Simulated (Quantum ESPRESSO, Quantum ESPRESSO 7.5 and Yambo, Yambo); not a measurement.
# Quasiparticle gap of InSe (GaSe-type monolayer) in Yambo

How does a plane-wave GW calculation on InSe (GaSe-type monolayer) run from the first input to the gap?

Method: PBE and many-body steps on it, plane waves, in Quantum ESPRESSO 7.5 and Yambo 5.3.0.

**Experimental background.**

- Gap 2.84 ± 0.05 eV: optical, A exciton (c-v at Gamma) from PL; photoluminescence; 300 K; monolayer (exfoliated monolayer) (“Indirect to direct gap crossover in two-dimensional InSe revealed by ARPES”, 2019, arxiv:1901.06943).

Most raw output is cut from this account.

### 1. The structure

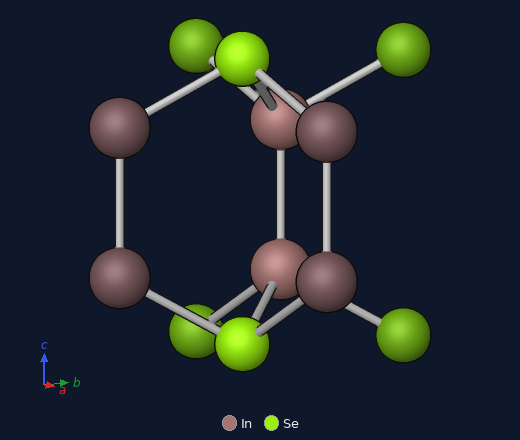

Start, viewed from the side, with the c axis up; indium brown, selenium green. Some periodic images of atoms are drawn too.

The cell holds 4 atoms: 2 In and 2 Se. Cell: a = 4.088 Å, b = 4.088 Å, c = 19.000 Å, α = 90.0°, β = 90.0°, γ = 120.0°. Vacuum lies along c.

The structure was relaxed with PBE. The runs that relaxed it are not among those shown.

### 2. Ground state

This step: Quantum ESPRESSO 7.5; DFT, PBE, plane waves, norm-conserving pseudopotentials.

The ground-state density comes first.

pw.in reads:

```
&control
  calculation = 'scf'
  prefix = 'x'
  outdir = 'o'
  pseudo_dir = 'pseudo'
/
&system
  ibrav = 0
  nat = 4
  ntyp = 2
  ecutwfc = 104.0
  nbnd = 51
  force_symmorphic = .true.
/
&electrons
  conv_thr = 1e-10
  electron_maxstep = 80
  mixing_beta = 0.5
/
ATOMIC_SPECIES
  In 114.82 In.upf
  Se 78.971 Se.upf
CELL_PARAMETERS angstrom
  4.0881430588 -0.0000000002 0.0000000000
  -2.0440715292 3.5404357433 0.0000000000
  0.0000000000 0.0000000000 19.0000000000
ATOMIC_POSITIONS crystal
  In 0.3333333333 0.6666666667 0.5743530477
  In 0.3333333333 0.6666666667 0.4256469523
  Se 0.6666666667 0.3333333333 0.6413632745
  Se 0.6666666667 0.3333333333 0.3586367255
K_POINTS automatic
  9 9 1 0 0 0
```

Command:

```sh
$ OMP_NUM_THREADS=1 mpirun -n 8 pw.x -nk 8 -in pw.in > pw.out
```

Elapsed: 1.8 min, on 8 MPI ranks of Arm Neoverse V2, shared host; peak memory 2.9 GiB.

Numbers from this step:

```yaml
total_energy: -29265.6003 eV
gap: 1.393 eV
k_of_the_valence_top: 0, 0.1111, 0
k_of_the_conduction_bottom: 0, 0, 0
least_direct_gap: 1.457 eV
```

The gap is indirect, with the least direct gap 0.06 eV higher.

### 3. Bands along the symmetry lines

The cheap functional maps the bands first; the places of the edges decide which points the dearer methods must see.

pw.in reads:

```
&control
  calculation = 'bands'
  prefix = 'x'
  outdir = 'o'
  pseudo_dir = 'pseudo'
/
&system
  ibrav = 0
  nat = 4
  ntyp = 2
  ecutwfc = 104.0
  nbnd = 51
  force_symmorphic = .true.
/
&electrons
  conv_thr = 1e-9
  electron_maxstep = 80
  diago_full_acc = .true.
  diago_thr_init = 5e-6
/
ATOMIC_SPECIES
  In 114.82 In.upf
  Se 78.971 Se.upf
CELL_PARAMETERS angstrom
  4.0881430588 -0.0000000002 0.0000000000
  -2.0440715292 3.5404357433 0.0000000000
  0.0000000000 0.0000000000 19.0000000000
ATOMIC_POSITIONS crystal
  In 0.3333333333 0.6666666667 0.5743530477
  In 0.3333333333 0.6666666667 0.4256469523
  Se 0.6666666667 0.3333333333 0.6413632745
  Se 0.6666666667 0.3333333333 0.3586367255
K_POINTS crystal
  25
  0.00000000 0.00000000 0.00000000 1
  0.06250000 0.00000000 0.00000000 1
  0.12500000 0.00000000 0.00000000 1
  0.18750000 0.00000000 0.00000000 1
  0.25000000 0.00000000 0.00000000 1
  0.31250000 0.00000000 0.00000000 1
  0.37500000 0.00000000 0.00000000 1
  0.43750000 0.00000000 0.00000000 1
  0.50000000 0.00000000 0.00000000 1
  0.47916667 0.04166667 0.00000000 1
  0.45833333 0.08333333 0.00000000 1
  0.43750000 0.12500000 0.00000000 1
  0.41666666 0.16666666 0.00000000 1
  0.39583333 0.20833333 0.00000000 1
  0.37500000 0.25000000 0.00000000 1
  0.35416666 0.29166666 0.00000000 1
  0.33333333 0.33333333 0.00000000 1
  0.29166666 0.29166666 0.00000000 1
  0.25000000 0.25000000 0.00000000 1
  0.20833333 0.20833333 0.00000000 1
  0.16666666 0.16666666 0.00000000 1
  0.12500000 0.12500000 0.00000000 1
  0.08333333 0.08333333 0.00000000 1
  0.04166667 0.04166667 0.00000000 1
  0.00000000 0.00000000 0.00000000 1
```

The job ended after 47 s (8 MPI ranks; peak memory 2.5 GiB).

Numbers from this step:

```yaml
gap: 1.386 eV
k_of_the_valence_top: 0.0833, 0.0833, 0
k_of_the_conduction_bottom: 0, 0, 0
least_direct_gap: 1.457 eV
```

The gap is 1.386 eV, −0.008 eV from the run before at this level.

The electronic bands at the labelled points (eV, zero at the top of the highest filled band):

| point | band 42 | band 43 | band 44 | band 45 | band 46 | band 47 | band 48 | band 49 |
| --- | --- | --- | --- | --- | --- | --- | --- | --- |
| Γ | -0.60 | -0.53 | -0.53 | -0.07 | 1.39 | 2.60 | 4.86 | 4.86 |
| M | -1.59 | -1.54 | -1.42 | -0.92 | 2.16 | 2.26 | 4.16 | 4.45 |
| K | -2.74 | -1.73 | -1.28 | -1.08 | 2.59 | 2.94 | 4.01 | 5.05 |
| Γ | -0.60 | -0.53 | -0.53 | -0.07 | 1.39 | 2.60 | 4.86 | 4.86 |

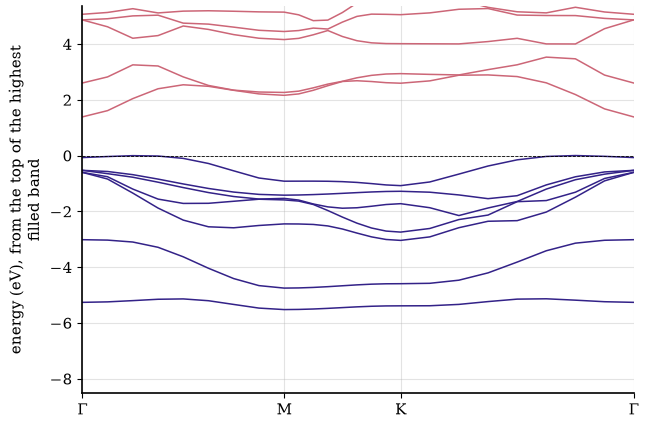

Electronic bands along the path; lines of filled and empty bands in two colours.

### 4. Empty states on the mesh, 6×6×1 mesh, 123 bands

The sums over transitions need many empty states on a uniform mesh; this step solves for them.

pw.in reads:

```
&control
  calculation = 'nscf'
  prefix = 'x'
  outdir = 'o'
  pseudo_dir = 'pseudo'
/
&system
  ibrav = 0
  nat = 4
  ntyp = 2
  ecutwfc = 104.0
  nbnd = 123
  force_symmorphic = .true.
/
&electrons
  conv_thr = 1e-9
  electron_maxstep = 80
  diago_full_acc = .true.
  diago_thr_init = 5e-6
/
ATOMIC_SPECIES
  In 114.82 In.upf
  Se 78.971 Se.upf
CELL_PARAMETERS angstrom
  4.0881430588 -0.0000000002 0.0000000000
  -2.0440715292 3.5404357433 0.0000000000
  0.0000000000 0.0000000000 19.0000000000
ATOMIC_POSITIONS crystal
  In 0.3333333333 0.6666666667 0.5743530477
  In 0.3333333333 0.6666666667 0.4256469523
  Se 0.6666666667 0.3333333333 0.6413632745
  Se 0.6666666667 0.3333333333 0.3586367255
K_POINTS automatic
  6 6 1 0 0 0
```

Command:

```sh
$ OMP_NUM_THREADS=1 mpirun -n 8 pw.x -nk 4 -in pw.in > pw.out
```

Wall time 59 s (8 MPI ranks); peak memory 2.1 GiB; 7.2 min of CPU time.

Numbers from this step:

```yaml
gap: 1.392 eV
k_of_the_valence_top: 0, 0.1667, 0
k_of_the_conduction_bottom: 0, 0, 0
least_direct_gap: 1.457 eV
k_points_computed: 7
lowest_point_of_the_top_converged_band_above_the_valence_top: 25.54 eV
```

On this mesh the gap is 1.392 eV.

### 5. Conversion and set-up

This step: Yambo 5.3.0; conversion and set-up on PBE, plane waves, norm-conserving pseudopotentials.

The states are converted to the many-body program's format and the q mesh is built.

Command:

```sh
$ (cd o/x.save; p2y > p2y.log; mv SAVE ../..); yambo > setup.log
```

### 6. Screening and self-energy, 6×6×1 mesh, 123 bands, screening to 88.4 eV

G0W0 replaces the xc potential by the self-energy, built once from these orbitals. Only a window of levels is corrected, while the sums run over the empty bands that the input names.

This step: G0W0 on PBE, plane waves, norm-conserving pseudopotentials.

gw1.in reads:

```
HF_and_locXC
gw0
dyson
ppa
em1d
rim_cut
rim_w
RandQpts= 3000000
RandGvec= 100 RL
CUTGeo= "slab z"
RandGvecW= 9 RL
EXXRLvcs= 104 Ry
VXCRLvcs= 416 Ry
Chimod= "HARTREE"
% BndsRnXp
 1 | 123 |
%
NGsBlkXp= 6.5 Ry
% LongDrXp
 1 | 1 | 0 |
%
% GbndRnge
 1 | 123 |
%
DysSolver= "n"
ExtendOut
PPAPntXp= 27.21138 eV
% QPkrange
 2 | 2 | 44 | 47 |
 1 | 1 | 44 | 47 |
%
```

Command:

```sh
$ OMP_NUM_THREADS=2 mpirun -n 4 yambo -F gw1.in -J gw1 -C gw1 > gw1.log
```

Numbers from this step:

```
G0W0 gap on the points computed              : 2.729 eV
starting gap on the mesh                     : 1.392 eV
k of the valence top                         : 0, 0.1667, 0
k of the conduction bottom                   : 0, 0, 0
least direct G0W0 gap on the computed points : 2.816 eV
Z at the valence top                         : 0.7725
Z at the conduction bottom                   : 0.7875
```

The gap on the mesh goes from 1.39 eV to 2.73 eV, a correction of +1.34 eV.

Limits: finite bands, cutoff and mesh; no spin-orbit coupling. v1 is the top filled band, c1 the lowest empty one. Levels before and after the correction, in eV, zero at the valence-band top of each column:

|  | conduction bottom | valence top |
| --- | --- | --- |
| Kohn-Sham | 1.39 | 0.00 |
| G0W0 | 2.73 | 0.00 |

|  | level | energy (eV) |
| --- | --- | --- |
| Kohn-Sham | Γ v2 | -0.524 |
| Kohn-Sham | Γ v1 | -0.065 |
| Kohn-Sham | Γ c1 | 1.392 |
| Kohn-Sham | Γ c2 | 2.607 |
| Kohn-Sham | (0 0.167 0) v2 | -0.782 |
| Kohn-Sham | (0 0.167 0) v1 | 0.000 |
| Kohn-Sham | (0 0.167 0) c1 | 2.303 |
| Kohn-Sham | (0 0.167 0) c2 | 3.313 |
| G0W0 | Γ v2 | -0.371 |
| G0W0 | Γ v1 | -0.087 |
| G0W0 | Γ c1 | 2.729 |
| G0W0 | Γ c2 | 3.889 |
| G0W0 | (0 0.167 0) v2 | -0.675 |
| G0W0 | (0 0.167 0) v1 | 0.000 |
| G0W0 | (0 0.167 0) c1 | 3.846 |
| G0W0 | (0 0.167 0) c2 | 4.609 |

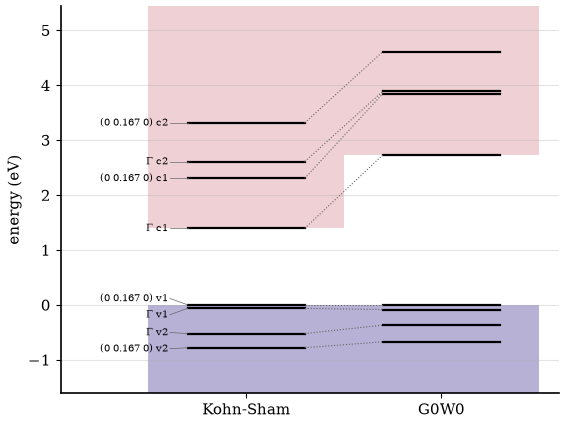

Levels before and after the correction. Shaded: valence and conduction bands.

### 7. Where the time went

Times are wall times on the hardware named with each run, good to a factor of about two.

| step | time | memory (GiB) |
| --- | --- | --- |
| ground state | 1.8 min | 2.9 |
| bands along the symmetry lines | 47 s | 2.5 |
| empty states on the mesh | 59 s | 2.1 |

### 8. What came out

| Property | Result |
| --- | --- |
| PBE gap | 1.39 eV, indirect |
| G0W0 gap on the mesh | 2.73 eV |
| GW settings | 6×6×1 mesh, 123 bands, screening to 88.4 eV, Godby-Needs plasmon pole |
| known limits | not at the basis limit; no spin-orbit coupling |

G0W0 moves the gap on the mesh from 1.39 eV to 2.73 eV (+1.34 eV), with Z of 0.77 and 0.79 at the edges. Only 2 of the mesh's irreducible points were corrected, so a valley elsewhere could overtake. The dearest step here is «screening and self-energy». Against experiment, by G0W0@PBE: the direct gap of 2.82 eV lies −0.02 eV from the measured 2.84 ± 0.05 eV (exciton, 300 K, 2019). An exciton line or allowed optical edge lies below the quasiparticle gap by the binding energy; a forbidden edge can push the onset above it. The computed sheet is free-standing; a substrate or cover screens it further and lowers both gap and binding, while the exciton line moves little. The calculation has static nuclei and no excitons; a measured gap holds zero-point and thermal motion, which mostly lowers it. Bands and cutoff are finite, so the gap is not at the basis limit. The miss can reach some tenths of an eV and take either sign; the mesh is an error of its own. In the G0W0 run levels were corrected at 2 k points alone, so a gap called «on the mesh» is the least over those, and an edge elsewhere would be missed. The many-body steps are scalar-relativistic: spin-orbit coupling is not in them.

[Paths, hosts, dates, memory and timing lines, banners, echoed tables and standing remarks are left out of the program output.]

[Logs are printed without paths, hosts, clocks, repeated set-up lines and the standing remarks that a program may print on its own settings, such as how far it seeks lower states.]

[Runs of the session that timed out or met a known fault of the program may be left out.]

[Hosts, paths, dates, database ids (printed as entryN), source tags and the programs' standing remarks are cut or masked in the printed files.]
